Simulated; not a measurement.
**C4H9F: one molecule under many settings**

Aim: run C4H9F under a spread of inputs, and see what each costs and gives.

Computed with an electronic-structure code, Gaussian basis. Level: the settings change from run to run.

## 1. The geometry

An earlier PBE0-D4 in a triple-zeta def2 set relaxation fixed the geometry.

SMILES `CC(C)(C)F`, 14 atoms, charge 0, spin multiplicity 1.

Atoms are counted from 1 here; the program's logs count them from 0.

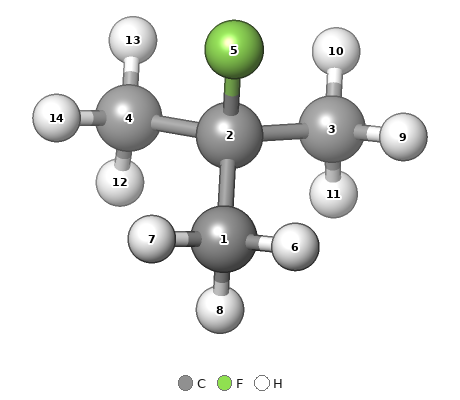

The structure; carbon grey, fluorine green, hydrogen white; atoms are numbered from 1 in the order of the file.

## 2. PBE0-DH/def2-mTZVP

This run has coordinates scaled by 0.96, density fitting with cc-pVTZ-jkfit, a point charge of 2.00 e beside it, relativity set to none, high accuracy.

File in.yaml:

```yaml
crystal:
  periodic: [false, false, false]
  atoms:
    - {symbol: C, position_ang: [-1.241906, 0.624880, 0.113528]}
    - {symbol: C, position_ang: [0.143419, 0.261098, -0.133189]}
    - {symbol: C, position_ang: [0.861501, -0.022768, 1.098116]}
    - {symbol: C, position_ang: [0.261081, -0.820931, -1.096362]}
    - {symbol: F, position_ang: [0.735309, 1.340339, -0.687670]}
    - {symbol: H, position_ang: [-1.292890, 1.444853, 0.764031]}
    - {symbol: H, position_ang: [-1.716763, 0.881197, -0.784761]}
    - {symbol: H, position_ang: [-1.760894, -0.176334, 0.547155]}
    - {symbol: H, position_ang: [0.808855, 0.797647, 1.747933]}
    - {symbol: H, position_ang: [1.869655, -0.222952, 0.893998]}
    - {symbol: H, position_ang: [0.448119, -0.856535, 1.581101]}
    - {symbol: H, position_ang: [-0.182855, -1.694741, -0.723932]}
    - {symbol: H, position_ang: [1.269728, -1.020730, -1.298408]}
    - {symbol: H, position_ang: [-0.214554, -0.563055, -1.993795]}
basis:
  gaussian: {orbitals: def2-mTZVP, fitting: {mean_field: cc-pVTZ-jkfit}, point_charges: [{charge: 2.00, position_ang: [4.722, 0.794, -0.982]}]}
hamiltonian: {xc: {name: PBE0-DH}, pseudopotentials: {relativity: none}}
accuracy: high
output: {forces: true}
```

Launch:

```
dft run in.yaml --threads 4 --pin off --events-out ev --progress --plain --max-ram 10444MiB
```

Standard output, cut to the lines that bear on the results:

```text
Functional definition: PBE0-DH
  name "PBE0-DH"
  cite "Brémond & Adamo, J. Chem. Phys. 135, 024106 (2011) doi:10.1063/1.3604569"
  cite "Perdew, Burke & Ernzerhof, Phys. Rev. Lett. 77, 3865 (1996) doi:10.1103/PhysRevLett.77.3865"
[...]
665 factors; integrals over basis functions are off by at most 1.0e-1 eV
[...]
mean field -7003.17625610 eV, -257.3619804882 hartree, gradient 3.1e-8 eV, S^2 0.000000; 0 other end points of the search recorded, 0 dependent functions left out
5 core orbitals not correlated: weight in the atoms' cores, before any rotation towards them, 1.000 or more for the frozen orbitals, at most 0.000 for the correlated occupied ones
reference -7003.17625806 eV, -257.3619805605 hartree; 16, 16 occupied and 101, 101 virtual orbitals, 665 factors
second order -24.68699073 eV of doubles, -0.00000000 eV of singles
[...]
Total energy: -7006.26213190 eV, -257.4753843324 hartree
Atom 0 at    -1.241906     0.624880     0.113528 Å, force    -0.385873    -0.036848     0.169129 eV/Å
Atom 1 at     0.143419     0.261098    -0.133189 Å, force    -0.662003    -0.747863     0.316859 eV/Å
Atom 2 at     0.861501    -0.022768     1.098116 Å, force    -0.318695     0.075071     0.468426 eV/Å
Atom 3 at     0.261081    -0.820931    -1.096362 Å, force    -0.327343    -0.226814    -0.166059 eV/Å
Atom 4 at     0.735309     1.340339    -0.687670 Å, force     1.946772     2.446037    -1.325171 eV/Å
Atom 5 at    -1.292890     1.444853     0.764031 Å, force    -0.167977     1.205714     0.957167 eV/Å
Atom 6 at    -1.716763     0.881197    -0.784761 Å, force    -0.752553     0.378705    -1.276470 eV/Å
Atom 7 at    -1.760894    -0.176334     0.547155 Å, force    -0.847665    -1.102732     0.627915 eV/Å
Atom 8 at     0.808855     0.797647     1.747933 Å, force    -0.039702     1.165237     1.053492 eV/Å
Atom 9 at     1.869655    -0.222952     0.893998 Å, force     1.918232    -0.473956    -0.332791 eV/Å
Atom 10 at     0.448119    -0.856535     1.581101 Å, force    -0.410623    -1.209017     0.774140 eV/Å
Atom 11 at    -0.182855    -1.694741    -0.723932 Å, force    -0.558175    -1.327496     0.422411 eV/Å
Atom 12 at     1.269728    -1.020730    -1.298408 Å, force     1.741057    -0.474942    -0.394139 eV/Å
Atom 13 at    -0.214554    -0.563055    -1.993795 Å, force    -0.672614     0.282653    -1.356071 eV/Å
Dipole moment:    -0.726108    -0.366540     0.267995 e Å
```

It took 7 s on 4 threads of AMD EPYC 7B13, shared host; peak memory 0.47 GiB.

Largest force 3.395 eV/Å, dipole 4.11 D.

## 3. HSE06/6-31++G**

This run has atoms shaken by 0.15 Å.

File in.yaml:

```yaml
crystal:
  periodic: [false, false, false]
  atoms:
    - {symbol: C, position_ang: [-1.251201, 0.608347, 0.210765]}
    - {symbol: C, position_ang: [0.014614, 0.019353, -0.260079]}
    - {symbol: C, position_ang: [0.755107, 0.027757, 1.119818]}
    - {symbol: C, position_ang: [0.509891, -0.918499, -1.263727]}
    - {symbol: F, position_ang: [0.846572, 1.393634, -0.657586]}
    - {symbol: H, position_ang: [-1.458194, 1.442957, 0.967806]}
    - {symbol: H, position_ang: [-1.814568, 0.895992, -0.972716]}
    - {symbol: H, position_ang: [-1.846648, -0.000883, 0.611887]}
    - {symbol: H, position_ang: [0.884441, 0.636897, 1.926887]}
    - {symbol: H, position_ang: [1.804339, -0.182967, 1.006874]}
    - {symbol: H, position_ang: [0.404584, -1.018071, 1.325506]}
    - {symbol: H, position_ang: [-0.313056, -2.026950, -0.690808]}
    - {symbol: H, position_ang: [1.224844, -0.986071, -1.264391]}
    - {symbol: H, position_ang: [-0.352024, -0.585681, -2.225623]}
basis:
  gaussian: {orbitals: "6-31++G**"}
hamiltonian: {xc: {name: HSE06}}
```

The command is unchanged.

Standard output, cut to the lines that bear on the results:

```text
Functional definition: HSE06
  name "HSE06"
  cite "Heyd, Scuseria & Ernzerhof, J. Chem. Phys. 118, 8207 (2003) doi:10.1063/1.1564060"
  cite "Krukau, Vydrov, Izmaylov & Scuseria, J. Chem. Phys. 125, 224106 (2006) doi:10.1063/1.2404663"
  cite "Heyd & Scuseria, J. Chem. Phys. 120, 7274 (2004) doi:10.1063/1.1668634"
  cite "Ernzerhof & Perdew, J. Chem. Phys. 109, 3313 (1998) doi:10.1063/1.476928"
  cite "Perdew, Burke & Ernzerhof, Phys. Rev. Lett. 77, 3865 (1996) doi:10.1103/PhysRevLett.77.3865"
  parent pbe
[...]
  # The whole range is PBE's own exchange, as in plane waves. The composition of these papers is wPBEh.
[...]
1536 factors; their error is unknown
149 factors; integrals over basis functions are off by at most 9.7e-7 eV
[...]
mean field -6992.33743536 eV, -256.9636611730 hartree, gradient 6.1e-5 eV, S^2 0.000000; 0 other end points of the search recorded, 0 dependent functions left out
reference -6992.33752388 eV, -256.9636644260 hartree; 21, 21 occupied and 128, 128 virtual orbitals, 1536 factors
Total energy: -6992.33752388 eV, -256.9636644260 hartree
```

Wall time 1.6 s (4 threads of AMD EPYC 7B13, shared host); peak memory 0.47 GiB.

## 4. wB97M-V/6-31G*

Options: charge +1, multiplicity 2.

File in.yaml:

```yaml
crystal:
  periodic: [false, false, false]
  atoms:
    - {symbol: C, position_ang: [-1.293652, 0.650917, 0.118258]}
    - {symbol: C, position_ang: [0.149395, 0.271977, -0.138739]}
    - {symbol: C, position_ang: [0.897397, -0.023717, 1.143871]}
    - {symbol: C, position_ang: [0.271959, -0.855137, -1.142044]}
    - {symbol: F, position_ang: [0.765946, 1.396186, -0.716323]}
    - {symbol: H, position_ang: [-1.346761, 1.505055, 0.795866]}
    - {symbol: H, position_ang: [-1.788294, 0.917913, -0.817460]}
    - {symbol: H, position_ang: [-1.834265, -0.183681, 0.569953]}
    - {symbol: H, position_ang: [0.842558, 0.830882, 1.820764]}
    - {symbol: H, position_ang: [1.947557, -0.232242, 0.931248]}
    - {symbol: H, position_ang: [0.466791, -0.892224, 1.646980]}
    - {symbol: H, position_ang: [-0.190474, -1.765356, -0.754096]}
    - {symbol: H, position_ang: [1.322634, -1.063260, -1.352508]}
    - {symbol: H, position_ang: [-0.223493, -0.586515, -2.076870]}
basis:
  gaussian: {orbitals: "6-31G*"}
total_charge: 1
magnetization: {spin_polarized: true, initial_magnetization: 1}
hamiltonian: {xc: {name: wB97M-V}}
output: {forces: true}
```

Same command.

Standard output:

```text
Functional definition: wB97M-V
  name "wB97M-V"
  cite "Mardirossian & Head-Gordon, J. Chem. Phys. 144, 214110 (2016) doi:10.1063/1.4952647"
  cite "Becke, J. Chem. Phys. 107, 8554 (1997) doi:10.1063/1.475007"
  cite "Vydrov & Van Voorhis, J. Chem. Phys. 133, 244103 (2010) doi:10.1063/1.3521275"
  # Of w^i u^j: cxij and so on, Table III.
  parameter omega = 0.3/bohr
  parameter cx = 0.15
  parameter cx01 = 1.007
  parameter cx10 = 0.259
  parameter css00 = 0.443
  parameter css04 = -1.437
  parameter css10 = -4.535
  parameter css20 = -3.390
  parameter css43 = 4.278
  parameter cos00 = 1.000
  parameter cos10 = 1.358
  parameter cos20 = 2.924
  parameter cos21 = -8.812
  parameter cos60 = -1.390
  parameter cos61 = 9.142
  parameter b = 6.0
  parameter c = 0.01
  gx(w, u) = 1 - cx + cx01*u + cx10*w
  gss(w, u) = css00 + css04*u^4 + css10*w + css20*w^2 + css43*w^4*u^3
  gos(w, u) = cos00 + cos10*w + (cos20 + cos21*u)*w^2 + (cos60 + cos61*u)*w^6
  exchange = spin_sum(e_x_unif_sr(omega)*gx(b97_w, b97_u_x)) + cx*exact_x_sr(omega) + exact_x_lr(omega)
  correlation = spin_sum(e_c_pw_mod_same_spin*gss(b97_w, b97_u_same))
      + integral(e_c_pw_mod_opposite_spin*gos(b97_w_opposite, b97_u_opposite)) + vv10(b, c)
991 factors; integrals over basis functions are off by at most 8.1e-4 eV
259 factors; integrals over basis functions are off by at most 3.6e-6 eV
mean field evaluation 1: about -6991.6360 eV, gradient 3.7e1 eV
mean field evaluation 2: about -6993.4516 eV, gradient 3.5e1 eV
mean field evaluation 4: about -6997.2275 eV, gradient 1.9e0 eV
mean field evaluation 8: about -6997.4817 eV, gradient 5.8e-1 eV
mean field evaluation 16: about -6997.4990 eV, gradient 1.0e-2 eV
mean field evaluation 32: about -6997.4991 eV, gradient 1.2e-5 eV
mean field evaluation 64: about -6997.4991 eV, gradient 9.8e-6 eV
mean field -6997.49907175 eV, -257.1533478117 hartree, gradient 3.8e-8 eV, S^2 0.752383; 8 other end points of the search recorded, 0 dependent functions left out
the calculation of the forces begins
reference -6997.49910045 eV, -257.1533488662 hartree; 21, 20 occupied and 72, 73 virtual orbitals, 991 factors
Total energy: -6997.49910045 eV, -257.1533488662 hartree
Atom 0 at    -1.293652     0.650917     0.118258 Å, force    -3.819647     1.042869     0.665607 eV/Å
Atom 1 at     0.149395     0.271977    -0.138739 Å, force     5.592513    -0.296272    -1.421746 eV/Å
Atom 2 at     0.897397    -0.023717     1.143871 Å, force    -0.806863     0.525616     1.367728 eV/Å
Atom 3 at     0.271959    -0.855137    -1.142044 Å, force    -1.414042    -0.280948    -0.849835 eV/Å
Atom 4 at     0.765946     1.396186    -0.716323 Å, force    -1.191987    -1.181241     0.755671 eV/Å
Atom 5 at    -1.346761     1.505055     0.795866 Å, force     0.427960     0.047088     0.057670 eV/Å
Atom 6 at    -1.788294     0.917913    -0.817460 Å, force     0.340974    -0.068567    -0.260240 eV/Å
Atom 7 at    -1.834265    -0.183681     0.569953 Å, force     0.438147    -0.322460    -0.002587 eV/Å
Atom 8 at     0.842558     0.830882     1.820764 Å, force     0.206334     0.006406     0.233405 eV/Å
Atom 9 at     1.947557    -0.232242     0.931248 Å, force     0.191335     0.194970    -0.443590 eV/Å
Atom 10 at     0.466791    -0.892224     1.646980 Å, force    -0.214732     0.021284    -0.067845 eV/Å
Atom 11 at    -0.190474    -1.765356    -0.754096 Å, force    -0.160631     0.092902     0.128953 eV/Å
Atom 12 at     1.322634    -1.063260    -1.352508 Å, force     0.336747     0.387984     0.087413 eV/Å
Atom 13 at    -0.223493    -0.586515    -2.076870 Å, force     0.073891    -0.169630    -0.250606 eV/Å
Dipole moment:    -0.267270    -0.300005     0.182243 e Å
```

Wall time 55 s (4 threads of AMD EPYC 7B13, shared host); peak memory 0.51 GiB.

Largest force 5.778 eV/Å, ⟨S²⟩ 0.752.

## 5. B3LYP/def2-TZVPP

Options: charge -1, multiplicity 2, D4 dispersion.

Edit in.yaml of step 4 so:

```diff
@@ -18,6 +18,6 @@
 basis:
-  gaussian: {orbitals: "6-31G*"}
-total_charge: 1
+  gaussian: {orbitals: def2-TZVPP}
+total_charge: -1
 magnetization: {spin_polarized: true, initial_magnetization: 1}
-hamiltonian: {xc: {name: wB97M-V}}
+hamiltonian: {xc: {name: B3LYP}, dispersion: d4}
 output: {forces: true}
```

Same command.

Standard output, cut to the lines that bear on the results:

```text
Functional definition: B3LYP
  name "B3LYP"
  cite "Stephens, Devlin, Chabalowski & Frisch, J. Phys. Chem. 98, 11623 (1994) doi:10.1021/j100096a001"
  cite "Becke, Phys. Rev. A 38, 3098 (1988) doi:10.1103/PhysRevA.38.3098"
  cite "Lee, Yang & Parr, Phys. Rev. B 37, 785 (1988) doi:10.1103/PhysRevB.37.785"
  cite "Vosko, Wilk & Nusair, Can. J. Phys. 58, 1200 (1980) doi:10.1139/p80-159"
[...]
1407 factors; their error is unknown
[...]
mean field -7013.23876378 eV, -257.7317708249 hartree, gradient 3.0e-5 eV, S^2 0.750455; 2 other end points of the search recorded, 0 dependent functions left out
[...]
reference -7013.23905885 eV, -257.7317816685 hartree; 22, 21 occupied and 259, 260 virtual orbitals, 1407 factors
Total energy: -7013.70130650 eV, -257.7487689565 hartree
Atom 0 at    -1.293652     0.650917     0.118258 Å, force    -0.031166     0.119932    -0.035068 eV/Å
[...]
Atom 4 at     0.765946     1.396186    -0.716323 Å, force     0.369346     0.674857    -0.346500 eV/Å
Atom 5 at    -1.346761     1.505055     0.795866 Å, force     0.002339     0.173752     0.203667 eV/Å
Atom 6 at    -1.788294     0.917913    -0.817460 Å, force    -0.118910     0.012485    -0.239543 eV/Å
Atom 7 at    -1.834265    -0.183681     0.569953 Å, force    -0.090589    -0.260139     0.119427 eV/Å
Atom 8 at     0.842558     0.830882     1.820764 Å, force    -0.064818     0.194198     0.172823 eV/Å
Atom 9 at     1.947557    -0.232242     0.931248 Å, force     0.238495    -0.097433    -0.071969 eV/Å
Atom 10 at     0.466791    -0.892224     1.646980 Å, force    -0.160075    -0.239895     0.086907 eV/Å
Atom 11 at    -0.190474    -1.765356    -0.754096 Å, force    -0.140084    -0.213258     0.160017 eV/Å
Atom 12 at     1.322634    -1.063260    -1.352508 Å, force     0.257598    -0.072052    -0.002060 eV/Å
Atom 13 at    -0.223493    -0.586515    -2.076870 Å, force    -0.167079     0.058173    -0.201199 eV/Å
Dipole moment:     0.139602     0.254448    -0.130742 e Å
```

It took 7 s on 4 threads of AMD EPYC 7B13, shared host; peak memory 0.96 GiB.

Largest force 0.844 eV/Å, ⟨S²⟩ 0.750.

## 6. PBE/ANO-RCC-VTZP

Set apart from the defaults: D4 dispersion, high accuracy, the search for lower states set to off.

Edit in.yaml of step 5 so:

```diff
@@ -18,6 +18,6 @@
 basis:
-  gaussian: {orbitals: def2-TZVPP}
-total_charge: -1
-magnetization: {spin_polarized: true, initial_magnetization: 1}
-hamiltonian: {xc: {name: B3LYP}, dispersion: d4}
+  gaussian: {orbitals: ANO-RCC-VTZP}
+hamiltonian: {xc: {name: PBE}, dispersion: d4}
+accuracy: high
+scf: {lower_state_search: off}
 output: {forces: true}
```

Same command.

Standard output, cut to the lines that bear on the results:

```text
Functional definition: PBE
  name "PBE"
  cite "Perdew, Burke & Ernzerhof, Phys. Rev. Lett. 77, 3865 (1996) doi:10.1103/PhysRevLett.77.3865"
  parent pbe
[...]
5357 factors; integrals over basis functions are off by at most 3.2e-9 eV
[...]
mean field -7010.72217568 eV, -257.6392879181 hartree, gradient 1.7e-8 eV, S^2 0.000000; 0 other end points of the search recorded, 0 dependent functions left out
[...]
reference -7010.72218266 eV, -257.6392881746 hartree; 21, 21 occupied and 255, 255 virtual orbitals, 5357 factors
Total energy: -7010.96609245 eV, -257.6482516940 hartree
Relativity: scalar
Atom 0 at    -1.293652     0.650917     0.118258 Å, force    -0.077464     0.008173     0.018224 eV/Å
Atom 1 at     0.149395     0.271977    -0.138739 Å, force    -0.194804    -0.355333     0.182541 eV/Å
[...]
Atom 6 at    -1.788294     0.917913    -0.817460 Å, force    -0.104341     0.048501    -0.173261 eV/Å
Atom 7 at    -1.834265    -0.183681     0.569953 Å, force    -0.115440    -0.148221     0.085501 eV/Å
Atom 8 at     0.842558     0.830882     1.820764 Å, force    -0.008342     0.155608     0.137633 eV/Å
Atom 9 at     1.947557    -0.232242     0.931248 Å, force     0.200622    -0.045379    -0.030527 eV/Å
Atom 10 at     0.466791    -0.892224     1.646980 Å, force    -0.070145    -0.162250     0.106677 eV/Å
Atom 11 at    -0.190474    -1.765356    -0.754096 Å, force    -0.083048    -0.179380     0.059489 eV/Å
Atom 12 at     1.322634    -1.063260    -1.352508 Å, force     0.197051    -0.050128    -0.043524 eV/Å
Atom 13 at    -0.223493    -0.586515    -2.076870 Å, force    -0.095332     0.039941    -0.180405 eV/Å
Dipole moment:    -0.172990    -0.315408     0.162050 e Å
Checks for a lower state left out: stability, starts, cluster_reference, orbital_swaps, neighbouring_geometries, increment
```

Wall time 2.9 min (4 threads of AMD EPYC 7B13, shared host); peak memory 2.3 GiB.

Largest force 0.777 eV/Å, dipole 1.90 D.

## 7. B3LYP5/def2-TZVPP

This run has atoms shaken by 0.15 Å, a point charge of 2.00 e beside it.

File in.yaml:

```yaml
crystal:
  periodic: [false, false, false]
  atoms:
    - {symbol: C, position_ang: [-1.351462, 0.778212, -0.041385]}
    - {symbol: C, position_ang: [0.018931, 0.377517, -0.179846]}
    - {symbol: C, position_ang: [0.760344, 0.175006, 1.016763]}
    - {symbol: C, position_ang: [0.186490, -0.974103, -1.045269]}
    - {symbol: F, position_ang: [1.024311, 1.752240, -0.665677]}
    - {symbol: H, position_ang: [-1.175799, 1.478004, 0.897452]}
    - {symbol: H, position_ang: [-1.687518, 0.987986, -0.719417]}
    - {symbol: H, position_ang: [-1.819453, -0.452233, 0.802096]}
    - {symbol: H, position_ang: [0.924405, 0.621951, 1.675494]}
    - {symbol: H, position_ang: [1.970023, -0.222130, 0.746512]}
    - {symbol: H, position_ang: [0.539475, -0.955467, 1.749675]}
    - {symbol: H, position_ang: [-0.019013, -1.737001, -0.735726]}
    - {symbol: H, position_ang: [1.363604, -0.962006, -1.250027]}
    - {symbol: H, position_ang: [-0.277696, -0.733165, -2.198347]}
basis:
  gaussian: {orbitals: def2-TZVPP, point_charges: [{charge: 2.00, position_ang: [5.760, 0.095, 0.330]}]}
hamiltonian: {xc: {name: B3LYP5}}
```

The command is unchanged.

Standard output, cut to the lines that bear on the results:

```text
Functional definition: B3LYP5
  name "B3LYP5"
  cite "Stephens, Devlin, Chabalowski & Frisch, J. Phys. Chem. 98, 11623 (1994) doi:10.1021/j100096a001"
  cite "Becke, Phys. Rev. A 38, 3098 (1988) doi:10.1103/PhysRevA.38.3098"
  cite "Lee, Yang & Parr, Phys. Rev. B 37, 785 (1988) doi:10.1103/PhysRevB.37.785"
  cite "Vosko, Wilk & Nusair, Can. J. Phys. 58, 1200 (1980) doi:10.1139/p80-159"
[...]
1407 factors; their error is unknown
[...]
mean field -6998.98726546 eV, -257.2080379217 hartree, gradient 6.8e-5 eV, S^2 0.000000; 0 other end points of the search recorded, 0 dependent functions left out
reference -6998.98753311 eV, -257.2080477576 hartree; 21, 21 occupied and 260, 260 virtual orbitals, 1407 factors
Total energy: -6998.98753311 eV, -257.2080477576 hartree
```

Wall time 2.3 s (4 threads of AMD EPYC 7B13, shared host); peak memory 0.56 GiB.

## 8. B97M-V/pcseg-2

This run has charge +1, multiplicity 2, restricted open-shell orbitals, a grid of angular degree 11, relativity set to scalar.

File in.yaml:

```yaml
crystal:
  periodic: [false, false, false]
  atoms:
    - {symbol: C, position_ang: [-1.293652, 0.650917, 0.118258]}
    - {symbol: C, position_ang: [0.149395, 0.271977, -0.138739]}
    - {symbol: C, position_ang: [0.897397, -0.023717, 1.143871]}
    - {symbol: C, position_ang: [0.271959, -0.855137, -1.142044]}
    - {symbol: F, position_ang: [0.765946, 1.396186, -0.716323]}
    - {symbol: H, position_ang: [-1.346761, 1.505055, 0.795866]}
    - {symbol: H, position_ang: [-1.788294, 0.917913, -0.817460]}
    - {symbol: H, position_ang: [-1.834265, -0.183681, 0.569953]}
    - {symbol: H, position_ang: [0.842558, 0.830882, 1.820764]}
    - {symbol: H, position_ang: [1.947557, -0.232242, 0.931248]}
    - {symbol: H, position_ang: [0.466791, -0.892224, 1.646980]}
    - {symbol: H, position_ang: [-0.190474, -1.765356, -0.754096]}
    - {symbol: H, position_ang: [1.322634, -1.063260, -1.352508]}
    - {symbol: H, position_ang: [-0.223493, -0.586515, -2.076870]}
basis:
  gaussian: {orbitals: pcseg-2, final_grid: {core_spheres: 5, valence_spheres: 4, degree: 11}}
total_charge: 1
magnetization: {spin_polarized: false, initial_magnetization: 1}
hamiltonian: {xc: {name: B97M-V}, pseudopotentials: {relativity: scalar}}
```

Same command.

Standard output, cut to the lines that bear on the results:

```text
Functional definition: B97M-V
  name "B97M-V"
  cite "Mardirossian & Head-Gordon, J. Chem. Phys. 142, 074111 (2015) doi:10.1063/1.4907719"
  cite "Becke, J. Chem. Phys. 107, 8554 (1997) doi:10.1063/1.475007"
  cite "Vydrov & Van Voorhis, J. Chem. Phys. 133, 244103 (2010) doi:10.1063/1.3521275"
  # Of w^i u^j: cxij and so on, Table III.
[...]
  gx(w, u) = cx00 + cx01*u + cx02*u^2 + (cx10 + cx11*u)*w
  gss(w, u) = css00 + css02*u^2 + css10*w + (css32*w^3 + css42*w^4)*u^2
  gos(w, u) = cos00 + cos01*u + cos03*u^3 + cos10*w + cos32*w^3*u^2
[...]
      + integral(e_c_pw_mod_opposite_spin*gos(b97_w_opposite, b97_u_opposite)) + vv10(b, c)
1263 factors; their error is unknown
[...]
mean field -7006.69210002 eV, -257.4911853694 hartree, gradient 4.9e-6 eV, S^2 0.750000; 8 other end points of the search recorded, 0 dependent functions left out
reference -7006.69213681 eV, -257.4911867212 hartree; 21, 20 occupied and 255, 256 virtual orbitals, 1263 factors
Total energy: -7006.69213681 eV, -257.4911867212 hartree
Relativity: scalar
```

Wall time 74 s (4 threads of AMD EPYC 7B13, shared host); peak memory 1.1 GiB.

(Continued in part 2 of 2.)
